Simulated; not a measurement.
# BN: ab initio molecular dynamics, part 2 of 2

Aim: for BN, follow short trajectories in a supercell.

DFT PBE+D3(BJ), scalar-relativistic, plane waves, PAW.

### 6 Along the run

Step by step (energy changes from step 0; pressure with its kinetic part):

| time (fs) | T (K) | potential (meV/atom) | pressure (GPa) |
| --- | --- | --- | --- |
| 0.0 | 1700 | 0.0 | -9.0 |
| 6.0 | 698 | 220.8 | -5.0 |
| 12.0 | 990 | 158.2 | -8.9 |
| 18.0 | 676 | 224.0 | -8.5 |
| 24.0 | 986 | 156.8 | -11.3 |
| 30.0 | 879 | 215.9 | -10.0 |
| 36.0 | 1162 | 184.4 | -9.7 |
| 42.0 | 822 | 261.3 | -7.1 |
| 48.0 | 1296 | 159.1 | -6.5 |
| 54.0 | 1037 | 189.9 | -6.0 |
| 60.0 | 1054 | 158.0 | -6.9 |
| 66.0 | 1249 | 144.5 | -7.1 |
| 72.0 | 966 | 205.3 | -6.4 |
| 78.0 | 760 | 210.7 | -6.3 |
| 84.0 | 1011 | 178.0 | -5.2 |
| 90.0 | 1032 | 193.4 | -3.8 |
| 96.0 | 1114 | 164.4 | -3.6 |
| 102.0 | 1090 | 205.8 | -1.6 |
| 108.0 | 1390 | 196.2 | -0.2 |
| 114.0 | 1766 | 196.5 | 1.7 |
| 120.0 | 1323 | 287.6 | 2.7 |
| 126.0 | 1282 | 300.5 | 1.2 |
| 132.0 | 1818 | 338.4 | 4.1 |
| 138.0 | 2662 | 446.7 | 11.4 |
| 144.0 | 2049 | 590.1 | 13.4 |
| 150.0 | 3057 | 667.6 | 18.1 |
| 156.0 | 3897 | 752.6 | 25.1 |
| 162.0 | 3434 | 983.1 | 34.4 |
| 168.0 | 4747 | 1367.0 | 41.2 |
| 174.0 | 30179 | 1954.6 | 93.0 |
| 180.0 | 204373 | 5643.4 | 450.5 |

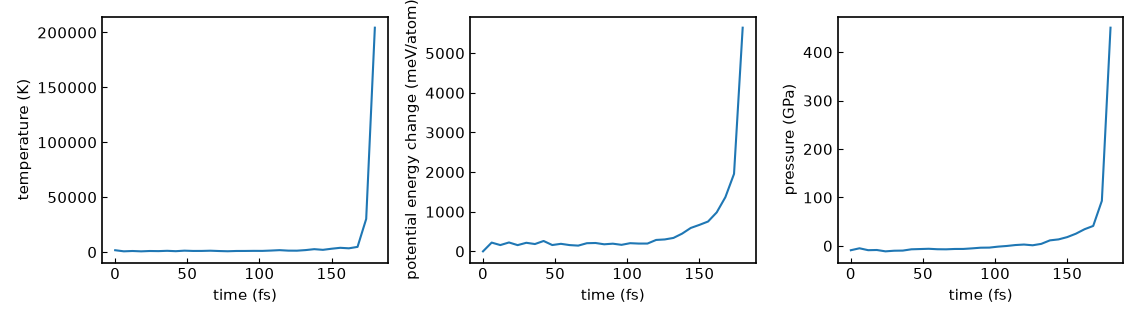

Traces against time.

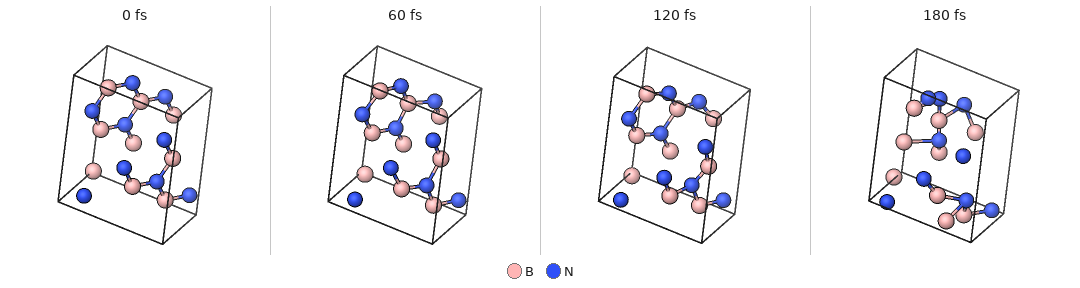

Four frames. Bonds are those of the first frame, kept until they stretch by 40 %. Each atom of the cell is drawn once.

Positions and forces at chosen times:

```xyz
18
Lattice="1.258 -3.514 4.355 -1.258 -3.514 -4.355 5.033 3.514 -2.178" Properties=species:S:1:pos:R:3:forces:R:3 pbc="T T T" time_fs=120.0 T_K=1323
B     4.813   -0.121    0.107   -3.568   -0.277    4.589
B     3.404    0.005   -2.073   -1.018   -1.383    5.951
B     3.457    0.050   -6.527    2.485   -1.514    7.863
B    -0.313   -3.511   -1.948    3.496    1.212   -2.453
B     0.902   -0.122   -2.009    5.040   -1.227   -2.199
B     2.213   -3.708   -1.940   -0.042    0.949   -1.986
B     2.261   -0.055    0.226   -0.136   -0.870    2.779
B     2.491   -0.209   -4.297   -7.846   -0.043   -2.204
B     0.871   -3.781    0.224    0.907    2.423   -3.075
N     3.535   -3.770   -1.464    1.508    0.334    6.156
N     3.525   -0.196    1.003    0.120    0.673   -4.318
N     3.493    0.120   -3.445    0.209   -0.417   -0.410
N     4.611   -0.153   -1.250    2.390   -0.024   -3.158
N    -0.273   -3.517   -3.388   -1.714    0.344   -2.528
N     2.136   -3.827    0.818    3.907    0.230    2.992
N     0.988   -3.400   -1.314   -2.355   -2.385    3.984
N     2.197   -0.195   -1.158   -0.094    1.464   -6.304
N     1.028   -3.522    3.065   -3.287    0.513   -5.681
18
Lattice="1.245 -3.476 4.308 -1.245 -3.476 -4.308 4.978 3.476 -2.154" Properties=species:S:1:pos:R:3:forces:R:3 pbc="T T T" time_fs=180.0 T_K=204373
B     3.997   -0.186    0.158  -47.243    3.101   91.631
B     2.989   -0.281   -1.460   14.111    8.227   -8.911
B     3.518   -0.059   -5.894  -91.840   19.106  -62.132
B    -0.734   -3.645   -1.596    8.169   -2.832   -5.686
B     0.810   -0.082   -1.979   -2.985   -0.458   28.436
B    -0.065   -4.738    0.249   -1.680   -8.885   -8.032
B     1.959   -0.152    0.400    1.058   -1.496   -0.268
B     1.781   -0.296   -3.869    4.851    2.771    6.257
B     0.907   -3.751    0.354    5.885    1.245   -5.611
N     3.150   -3.838   -0.756    2.819   -0.884  -12.313
N     4.476   -0.214   -0.584   80.635  -11.125   71.839
N     3.208    0.319   -3.319   -9.926    2.491    3.519
N     4.246   -0.145   -1.367  -29.086   12.876 -144.758
N    -0.755   -3.698   -3.265   93.898  -20.327   58.702
N     1.958   -3.536    1.239   -5.163    2.811  -26.602
N     0.527   -4.142   -1.229    1.040    0.463    3.676
N     1.957   -0.595   -1.463  -22.592   -8.247    7.406
N     0.924   -3.502    3.264   -1.949    1.165    2.847
```

Pair distribution functions g(r) over the second half, up to half the cell's height:

| r (Å) | B-N | B-B | N-N |
| --- | --- | --- | --- |
| 1.05 | 0.2 | 0.0 | 0.0 |
| 1.15 | 0.6 | 0.0 | 0.0 |
| 1.25 | 1.9 | 0.0 | 0.0 |
| 1.35 | 4.5 | 0.1 | 0.0 |
| 1.45 | 7.9 | 0.0 | 0.0 |
| 1.55 | 4.0 | 0.0 | 0.0 |
| 1.65 | 1.4 | 0.0 | 0.0 |
| 1.75 | 0.5 | 0.0 | 0.0 |
| 1.85 | 0.2 | 0.1 | 0.0 |
| 1.95 | 0.2 | 0.1 | 0.0 |
| 2.05 | 0.0 | 0.2 | 0.1 |
| 2.15 | 0.0 | 0.4 | 0.4 |
| 2.25 | 0.0 | 1.3 | 0.9 |
| 2.35 | 0.1 | 2.1 | 1.5 |

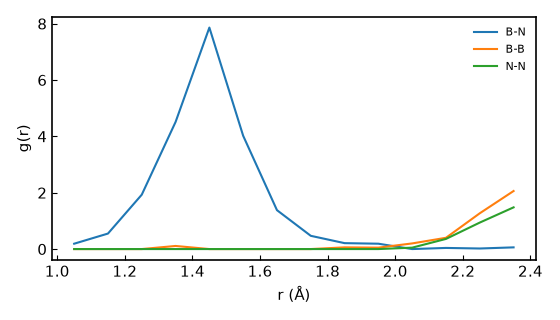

Pair distribution functions, second half of the run.

### 7 A check of the last frame with more k-points

The input, input.yaml:

```yaml
crystal:
  lattice:
    - [1.2445522833, -3.4755446887, 4.3076776294]
    - [-1.2445522833, -3.4755446887, -4.3076776294]
    - [4.9782091335, 3.4755446887, -2.1538388147]
  atoms:
    - { symbol: B, position: [0.5742924463, 0.1847084922, 0.7055927954] }
    - { symbol: B, position: [0.327653351, 0.3620755916, 0.6089686526] }
    - { symbol: B, position: [0.0235166633, 0.9256142839, 0.9321299465] }
    - { symbol: B, position: [0.30266767, 0.6975285895, 0.951367364] }
    - { symbol: B, position: [0.9671755806, 0.3032368551, 0.2467102501] }
    - { symbol: B, position: [0.6921329771, 0.6465326179, 0.9754907398] }
    - { symbol: B, position: [0.315057859, 0.0576988912, 0.3291034687] }
    - { symbol: B, position: [0.9816538324, 0.6211158906, 0.517532799] }
    - { symbol: B, position: [0.6884888911, 0.5344324724, 0.1436953979] }
    - { symbol: "N", position: [0.915422504, 0.7902205255, 0.6013760653] }
    - { symbol: "N", position: [0.5850485366, 0.3059413044, 0.8293909747] }
    - { symbol: "N", position: [0.1268786892, 0.5254192303, 0.744088244] }
    - { symbol: "N", position: [0.4836826034, 0.3867560414, 0.828761585] }
    - { symbol: "N", position: [0.1782166495, 0.9193476797, 0.0335577941] }
    - { symbol: "N", position: [0.8668786323, 0.4364019396, 0.2857804034] }
    - { symbol: "N", position: [0.5713014754, 0.7778681486, 0.1575122958] }
    - { symbol: "N", position: [0.2344006777, 0.3616134545, 0.4248371581] }
    - { symbol: "N", position: [0.8800202348, 0.1240882056, 0.9966382324] }
basis:
  ecutwfc: 420
kpoints:
  mp_grid: { grid: [6, 6, 6] }
hamiltonian:
  xc: pbe
  dispersion: d3bj
scf:
  occupations: { method: fermi_dirac, width: 0.1551 }
output:
  forces: true
  stress: true
  eigenvalues: true
  populations: true
```

The run is started by

```sh
dft run input.yaml --threads 4 --pin off --max-ram 5120MiB --backend cpu --events-out ev --progress --plain --runs-dir out
```

Output, shortened:

```text
Warning: RAYON_NUM_THREADS=4 ignored (pool sized by the plan → 4); use --threads N
band count auto-derived: 55 (N_el = 72.0; filled up to band 36; 54 by the electrons, moments and atoms)
[...]
Pseudopotentials: kind: paw
Pseudopotential: B, paw, valence charge 3, recommended cutoff 420 eV (normal), B.paw
Pseudopotential: N, paw, valence charge 5, recommended cutoff 420 eV (normal), N.paw
Functional definition: PBE
[...]
Crystal: 18 atoms, lattice volume = 167.696 Å³
Basis set: ecut = 420 eV, 3265 PW (Γ), exchange–correlation on 80×80×90 points (8 copies of the dense FFT grid, shifted against one another)
Bands: 55, of which v1, the nominal top of the filled ones, is band 36 counted from 1 (35 counted from 0)
Symmetry: 1 space group operations
Space group: P1 (ITA 1), of the structure as read, at distance tolerance 5.5e-5 Å
k-points: 112 of 216 (time reversal used)
[...]
SCF iter   1: F=—  HF=-4782.679399 eV  |F-HF|=—  |Δ(HF+E_count)|=         —  Δρ=3.90e-2  dr2=3.06e0  ethr=1.77e-3  ⟨swp⟩=7.0  Hψ=30162  notcnv=0  defer=437
[...]
WARN: dispersion: an atom stands within reach of a switch of its C6 between two reference coordination numbers of its element: through that C6 alone, e_disp changes by 0.025 eV or more while the distances to its neighbours run over a stretch of 0.05 Å that contains this geometry (sites [...]
  atom   3  B    -91.82280703    19.06380297   -62.15132590
  atom   4  B      8.14086938    -2.84871737    -5.68106133
  atom   5  B     -2.97141585    -0.48294901    28.38699025
  atom   6  B     -1.63548634    -8.87247855    -8.05669995
  atom   7  B      1.10362761    -1.48912193    -0.28577146
  atom   8  B      4.82425044     2.77209215     6.31521826
[...]
--- Stress (GPa, compression-positive) ---
      157.633278     -16.272499      41.448917
      -16.272535      14.567728     -11.542549
       41.448899     -11.542560     270.635936
  P = ⅓ Tr σ = 147.6123 GPa (1476.123 kbar)
--- Band table (eV; the first three rows and the last of 112) ---
[...]
--- Löwdin populations: 18 sites ---
  site symbol       q [e]
     0      B      2.7500
     1      B      2.6238
     2      B      2.6716
     3      B      2.6549
     4      B      2.6281
     5      B      2.8996
     6      B      2.5583
     7      B      2.7111
     8      B      2.7156
     9      N      5.3058
    10      N      4.9047
    11      N      5.3625
    12      N      4.8564
    13      N      5.3015
    14      N      5.3146
    15      N      5.3251
    16      N      5.2361
    17      N      5.3155
  spilling = 0.012011 (of n_electrons = 72.000000)
```

Wall time 31 s (4 threads of an x86-64 CPU, shared host); peak memory 1.1 GiB.

Per atom:

| atom | Löwdin electrons |
| --- | --- |
| B1 | 2.75 |
| B2 | 2.62 |
| B3 | 2.67 |
| B4 | 2.65 |
| B5 | 2.63 |
| B6 | 2.90 |
| B7 | 2.56 |
| B8 | 2.71 |
| B9 | 2.72 |
| N10 | 5.31 |
| N11 | 4.90 |
| N12 | 5.36 |
| N13 | 4.86 |
| N14 | 5.30 |
| N15 | 5.31 |
| N16 | 5.33 |
| N17 | 5.24 |
| N18 | 5.32 |

The Löwdin counts miss 0.86 of the 72 electrons, which the atomic orbitals do not span, so they are no charges.

Against the trajectory's mesh the free energy moves by -0.3 meV/atom and the forces by up to 0.116 eV/Å.

### 8 Results

The summary covers parts 1 to 2.

```
                                                 quantity                    value
               mean temperature, second half (1800 K run)  16576 K, spread 48970 K
                  mean pressure, second half (1800 K run)                 43.0 GPa
mean potential energy above the perfect cell (1800 K run)             913 meV/atom
                    mean volume, second half (1800 K run)             9.54 Å³/atom
       mean square move, first to last frame (1800 K run)        B 1.08, N 0.68 Å²
```

In words: Over the second half of the 1800 K run the temperature averages 16576 K, with a standard deviation of 48970 K. The time step is far too long for these atoms, so these means are no properties of the system. The coarse mesh of the trajectory leaves force errors of up to 0.12 eV/Å. The trajectories are far too short for converged averages. Near these geometries the D3 coefficients change with coordination, as the log warns; steps in energy, slope or pressure can stem from that. Where forces pass 15 eV/Å atoms stand far too close, the PAW spheres overlap strongly and those numbers are rough.
